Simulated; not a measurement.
Run report: Cs₂RbScBr₆, single-point calculation

Cs₂RbScBr₆ (Fm-3m, 10 atoms in the cell), computed with DFT LDA, scalar-relativistic, plane waves, PAW, no spin polarisation.

The structure derives from a Materials Project entry. Figures and captions count atoms from 1; the log counts them from 0 in places.

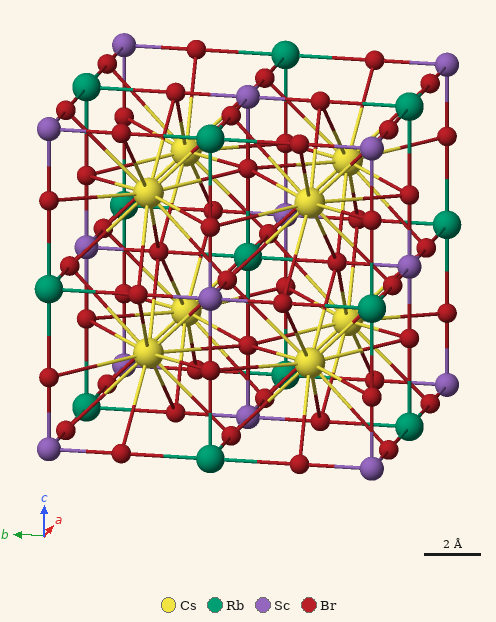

The input geometry (ball-and-stick view of the cell 4 times as large as that of the calculation, set on its symmetry axes, seen at an oblique angle). An atom can appear more than once, as a periodic image. Near neighbours in the periodic cell (some may lie outside the picture): Cs has 12 Br at 4.22 Å; Rb has 6 Br at 3.28 Å; Sc has 6 Br at 2.66 Å; Br has 4 Cs at 4.22 Å, 1 Rb at 3.28 Å and 1 Sc at 2.66 Å.

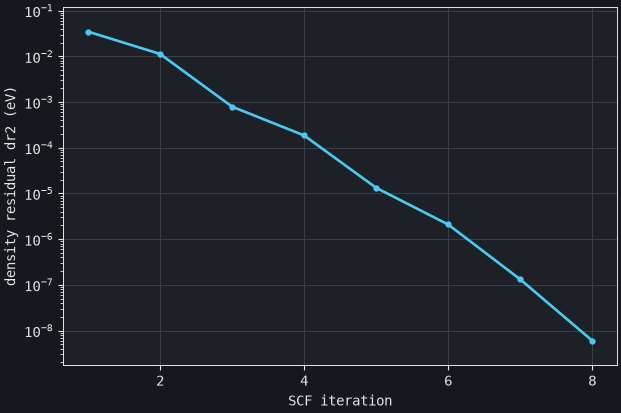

Convergence of the self-consistent field: density residual dr2 against the SCF iteration. The residual falls at every step.

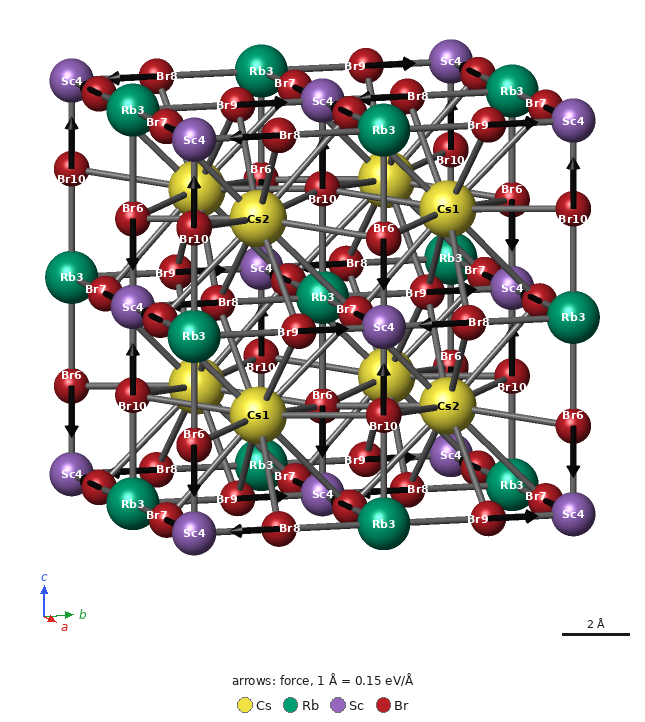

Forces on the atoms as black arrows (ball-and-stick view of the cell 4 times as large as that of the calculation, set on its symmetry axes, seen slightly off an axis; atoms are numbered from 1 in the order of the input). The largest act on all 6 Br atoms (0.24 eV/Å). The geometry is not a stationary point of this energy.

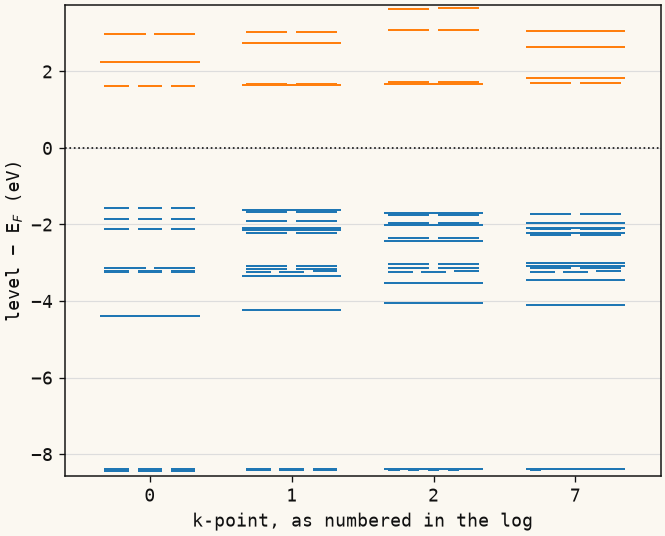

Kohn–Sham levels near the Fermi level (dotted) at the few k-points that the log prints; levels within 0.02 eV of each other stand side by side. Among these points the highest filled and lowest empty levels are 3.18 eV apart; the gap on the full mesh, 3.14 eV, has an edge at a point that isn't printed.

The input that produced these results follows, with the program's output.

### Input file
```yaml
crystal:
  lattice:
    - [0.0, 5.948368, 5.948368]
    - [5.948368, 0.0, 5.948368]
    - [5.948368, 5.948368, 0.0]
  atoms:
    - { symbol: Cs, position: [0.75, 0.75, 0.75] }
    - { symbol: Cs, position: [0.25, 0.25, 0.25] }
    - { symbol: Rb, position: [0.5, 0.5, 0.5] }
    - { symbol: Sc, position: [0.0, 0.0, 0.0] }
    - { symbol: Br, position: [0.776027, 0.223973, 0.223973] }
    - { symbol: Br, position: [0.223973, 0.223973, 0.776027] }
    - { symbol: Br, position: [0.223973, 0.776027, 0.776027] }
    - { symbol: Br, position: [0.223973, 0.776027, 0.223973] }
    - { symbol: Br, position: [0.776027, 0.223973, 0.776027] }
    - { symbol: Br, position: [0.776027, 0.776027, 0.223973] }
basis:
  ecutwfc: 420
  fft_grid_basis: typed
kpoints:
  mp_grid: { grid: [4, 4, 4] }
hamiltonian:
  xc: lda
  pseudopotentials: { kind: paw }
scf:
  occupations: { method: gaussian, width: 0.05 }
output:
  forces: true
  stress: true
  eigenvalues: true
  bader: true
  write_density: true
  volumetric_format: npy
```

Launched with:
```bash
dft run input.yaml --threads 2 --pin off --max-ram 4096MiB --backend cpu --events-out ev --progress --plain --runs-dir out
```

### Log
```
Engine: dft, aarch64-unknown-linux-gnu
Pseudopotentials: kind: paw
Pseudopotential: Cs, paw, valence charge 9, recommended cutoff 420 eV (normal), Cs.paw
Pseudopotential: Rb, paw, valence charge 9, recommended cutoff 420 eV (normal), Rb.paw
Pseudopotential: Sc, paw, valence charge 11, recommended cutoff 420 eV (normal), Sc.paw
Pseudopotential: Br, paw, valence charge 7, recommended cutoff 420 eV (normal), Br.paw
Functional definition: SPW92
  exchange = slater_x
  correlation = pw_c
Crystal: 10 atoms, lattice volume = 420.943 Å³
Basis set: ecut = 420 eV, 8291 PW (Γ)
Bands: 50, of which v1, the nominal top of the filled ones, is band 40 counted from 1 (39 counted from 0)
Symmetry: 48 space group operations
Space group: Fm-3m (ITA 225), of the structure as read, at distance tolerance 7.5e-5 Å
k-points: 8 of 64
Non-local potential: Cs, projectors of the file, l = 0: 3, l = 1: 2, l = 2: 2, l = 3: 2
Non-local potential: Rb, projectors of the file, l = 0: 3, l = 1: 2, l = 2: 2
Non-local potential: Sc, projectors of the file, l = 0: 3, l = 1: 2, l = 2: 3, l = 3: 1
Non-local potential: Br, projectors of the file, l = 0: 2, l = 1: 2, l = 2: 2
PAW form: soft (Blöchl's): semilocal exchange-correlation on the pseudo side does not see the compensation charge
PAW frozen core: Cs, regenerated for the run's functional, and the local potential with it (the file was generated under x = pbe(κ = 0.804, μ = 0.2195149727645171), c = pbe(β = 0.06672455060314922))
PAW frozen core: Rb, regenerated for the run's functional, and the local potential with it (the file was generated under x = pbe(κ = 0.804, μ = 0.2195149727645171), c = pbe(β = 0.06672455060314922))
PAW frozen core: Sc, regenerated for the run's functional, and the local potential with it (the file was generated under x = pbe(κ = 0.804, μ = 0.2195149727645171), c = pbe(β = 0.06672455060314922))
PAW frozen core: Br, regenerated for the run's functional, and the local potential with it (the file was generated under x = pbe(κ = 0.804, μ = 0.2195149727645171), c = pbe(β = 0.06672455060314922))
PAW one-centre angular grid: Cs, 194 points (default); XC on 64 Gauss nodes
PAW one-centre angular grid: Rb, 110 points (default); XC on 64 Gauss nodes
PAW one-centre angular grid: Sc, 590 points (default); XC on 64 Gauss nodes
PAW one-centre angular grid: Br, 110 points (default); XC on 64 Gauss nodes
Initial density: superposition of atomic densities (neutral atoms: chi_scale 0, normalization atom), corrected by the library's trained network
Initial wavefunctions: pseudopotential atomic-orbital guess
Functional: x = slater, c = lda
SCF iter   1: F=—  HF=-32449.999020 eV  |F-HF|=—  |Δ(HF+E_count)|=         —  Δρ=3.54e-3  dr2=3.48e-2  ethr=1.77e-3  ⟨swp⟩=11.6  Hψ=2165  notcnv=0  defer=2
preconditioner: auto → Resta (q_TF=auto, 2.069 Å⁻¹)  ε∞=3.3  [insulator: Δε(μ)=3.085 eV  Ē_g=9.753 eV  σ=0.050 eV  W_gap=1.00  n_scr=58 (ndim 8)  ℏωp=14.7 eV  f_vac=0.074  D(μ)=0.00/eV (n_scr^D=0)  ε∞_Penn≈3.3]
SCF iter   2: F=—  HF=-32449.995800 eV  |F-HF|=—  |Δ(HF+E_count)|=   3.22e-3  Δρ=1.97e-3  dr2=1.13e-2  ethr=4.35e-5  ⟨swp⟩=1.2  Hψ=466  notcnv=0  defer=10
SCF iter   3: F=—  HF=-32449.994073 eV  |F-HF|=—  |Δ(HF+E_count)|=   1.73e-3  Δρ=3.41e-4  dr2=7.93e-4  ethr=1.42e-5  ⟨swp⟩=3.0  Hψ=639  notcnv=0  defer=3
automatic band count: iteration 3 solves 48 bands in place of 50: the levels show a gap, and the empty bands left out lie too high to hold charge; the band table lists the bands solved (type scf.n_extra_bands for more)
SCF iter   4: F=—  HF=-32449.993983 eV  |F-HF|=—  |Δ(HF+E_count)|=   9.01e-5  Δρ=1.39e-4  dr2=1.86e-4  ethr=9.92e-7  ⟨swp⟩=2.0  Hψ=625  notcnv=0  defer=3
SCF iter   5: F=—  HF=-32449.993984 eV  |F-HF|=—  |Δ(HF+E_count)|=   1.69e-6  Δρ=3.59e-5  dr2=1.33e-5  ethr=2.32e-7  ⟨swp⟩=2.0  Hψ=412  notcnv=0  defer=3
SCF iter   6: F=—  HF=-32449.994235 eV  |F-HF|=—  |Δ(HF+E_count)|=   2.51e-4  Δρ=1.37e-5  dr2=2.09e-6  ethr=1.67e-8  ⟨swp⟩=2.4  Hψ=562  notcnv=0  defer=3
SCF iter   7: F=—  HF=-32449.994236 eV  |F-HF|=—  |Δ(HF+E_count)|=   2.34e-7  Δρ=3.24e-6  dr2=1.32e-7  ethr=2.61e-9  ⟨swp⟩=2.2  Hψ=552  notcnv=0  defer=3
SCF iter   8: F=-32449.994236 eV  HF=-32449.994236 eV  |F-HF|=2.39e-9  |Δ(HF+E_count)|=   1.52e-8  Δρ=7.65e-7  dr2=6.01e-9  ethr=1.25e-10  ⟨swp⟩=12.0  Hψ=1625  notcnv=0
SCF 1 converged in 8 iterations: F = -32449.994236 eV  dr2 = 6.01e-9
  greatest PAW one-centre occupation: 0.998 electrons in one spin orbital (limit 2), on the Sc atom at site 3 (counted from 0), in its partial waves of l = 0
SCF converged after 8 iterations
Free energy (F): -32449.994236 eV
Harris-Foulkes:  -32449.994236 eV  (|F-HF|=2.39e-9)
Internal energy: -32449.994236 eV  (E = F + TS)
E sigma→0 (E₀):  -32449.994236 eV
Fermi energy:    2.787115 eV
--- Per-component energies (eV) ---
  E_band       = -621.113978
  E_kinetic    = 1539.260986
  E_local      = -4250.541830  (includes V_loc(G=0)·N_el)
  E_nonlocal   = 755.509974
  E_hartree    = 1378.282487
  E_xc         = -2145.817269
  E_vxc        = -1148.080868  (∫ρ·V_xc dr)
  E_paw        = -26201.844672  (= ΣΔE_a)
  E_vpaw       = -273.828282  (= ΣTr[D̂ρ^β])
  E_aug_tail   = 0.000002  (compensation charges beyond the density's cutoff)
  E_ewald      = -3527.200275
  E_core_change = 2.356362  (= ΣΔE_core)
  E_smearing   = -0.000000  (= −TS)
  E_closure    = -0.000000  (closes the sum)
  Σ components = -32449.994236   (vs F -32449.994236, Δ=0.00e0)
--- Forces (eV/Å), atoms counted from 1 ---
  atom   1  Cs     0.00000000     0.00000000    -0.00000000
  atom   2  Cs     0.00000000    -0.00000000    -0.00000000
  atom   3  Rb    -0.00000000     0.00000000     0.00000000
  atom   4  Sc     0.00000000     0.00000000     0.00000000
  atom   5  Br    -0.23698678    -0.00000000     0.00000000
  atom   6  Br    -0.00000000    -0.00000000    -0.23698678
  atom   7  Br     0.23698678     0.00000000    -0.00000000
  atom   8  Br     0.00000000    -0.23698678     0.00000000
  atom   9  Br    -0.00000000     0.23698678    -0.00000000
  atom  10  Br     0.00000000     0.00000000     0.23698678
  max |Σ_I F_I| component: 1.38e-16 eV/Å
--- Stress (GPa, compression-positive) ---
       -2.256299      -0.000000       0.000000
       -0.000000      -2.256299       0.000000
        0.000000      -0.000000      -2.256299
  P = ⅓ Tr σ = -2.2563 GPa (-22.563 kbar)
--- Band table (eV; the first three rows and the last of 8) ---
  k-point 0: bands = ["-47.0766", "-25.9484", "-25.9484", "-25.9484", "-23.5406", "-18.9044", "-18.9022", "-11.8964", "-11.6124", "-11.6124", "-11.6124", "-11.5423", "-11.5423", "-7.6871", "-7.6871", "-7.6871", "-5.6470", "-5.6470", "-5.6470", "-5.6119", "-5.6119", "-5.6119", "-1.5974", "-0.4540", "-0.4540", "-0.4540", "-0.4286", "-0.4286", "-0.4286", "-0.3641", "-0.3641", "0.6554", "0.6554", "0.6554", "0.9252", "0.9252", "0.9252", "1.2155", "1.2155", "1.2155", "4.3941", "4.3941", "4.3941", "5.0292", "5.7706", "5.7706", "6.5771", "6.5771"]
  k-point 1: bands = ["-47.0766", "-25.9484", "-25.9484", "-25.9484", "-23.5406", "-18.9040", "-18.9025", "-11.8972", "-11.6133", "-11.6026", "-11.6026", "-11.5531", "-11.5531", "-7.6931", "-7.6859", "-7.6859", "-5.6384", "-5.6384", "-5.6282", "-5.6134", "-5.6134", "-5.6050", "-1.4574", "-0.5723", "-0.4519", "-0.4519", "-0.4392", "-0.3837", "-0.3837", "-0.3124", "-0.3124", "0.5499", "0.5499", "0.6390", "0.7005", "0.8634", "0.8634", "1.1226", "1.1226", "1.1587", "4.4249", "4.4606", "4.4606", "5.5272", "5.8184", "5.8184", "6.8217", "6.8620"]
  k-point 2: bands = ["-47.0766", "-25.9484", "-25.9484", "-25.9484", "-23.5406", "-18.9032", "-18.9032", "-11.8979", "-11.6143", "-11.5796", "-11.5796", "-11.5771", "-11.5771", "-7.6992", "-7.6846", "-7.6846", "-5.6233", "-5.6233", "-5.6213", "-5.6213", "-5.6049", "-5.6021", "-1.2646", "-0.7310", "-0.4442", "-0.4442", "-0.4278", "-0.3389", "-0.3389", "-0.2461", "-0.2461", "0.3429", "0.4227", "0.4227", "0.7603", "0.8142", "0.8142", "1.0262", "1.0262", "1.0874", "4.4502", "4.5198", "4.5198", "5.8732", "5.8732", "6.4237", "6.4375", "7.3622"]
  k-point 7: bands = ["-47.0766", "-25.9484", "-25.9484", "-25.9484", "-23.5406", "-18.9032", "-18.9032", "-11.8799", "-11.6156", "-11.6156", "-11.6005", "-11.5639", "-11.5557", "-7.6894", "-7.6851", "-7.6851", "-5.6202", "-5.6162", "-5.6156", "-5.6156", "-5.6017", "-5.5999", "-1.3310", "-0.6773", "-0.4456", "-0.4456", "-0.4261", "-0.3569", "-0.3569", "-0.3023", "-0.2251", "0.5114", "0.5114", "0.5667", "0.6650", "0.6650", "0.6903", "0.8336", "1.0532", "1.0532", "4.4897", "4.4897", "4.6133", "5.4306", "5.8387", "7.0780", "7.0780", "7.3894"]
--- Bader charges: 10 sites ---
  site symbol  charge [e]  shift [e]
     0     Cs      0.8767     0.0000
     1     Cs      0.8767     0.0000
     2     Rb      0.8029     0.0000
     3     Sc      1.8010     0.0004
     4     Br     -0.7262     0.0001
     5     Br     -0.7262     0.0001
     6     Br     -0.7262     0.0001
     7     Br     -0.7262     0.0001
     8     Br     -0.7262     0.0001
     9     Br     -0.7262     0.0001
  estimated error of the sums over rays = 3.7e-4 e
```

### Key numbers

| quantity | value |
| --- | --- |
| outcome | converged |
| space group (tolerance 0.01 Å) | Fm-3m (225) |
| electrons treated | 80 |
| free energy | −32449.9942 eV |
| Fermi energy | 2.787 eV |
| gap on the k-point mesh | 3.14 eV |
| pressure | −2.26 GPa |
| largest force (length of the vector) | 0.237 eV/Å |
| hardware | 2 threads of Arm Neoverse N1, 98 GiB of memory available, shared host |
| wall time | 53 s (CPU time 1.7 min) |
| peak memory | 0.7 GiB |
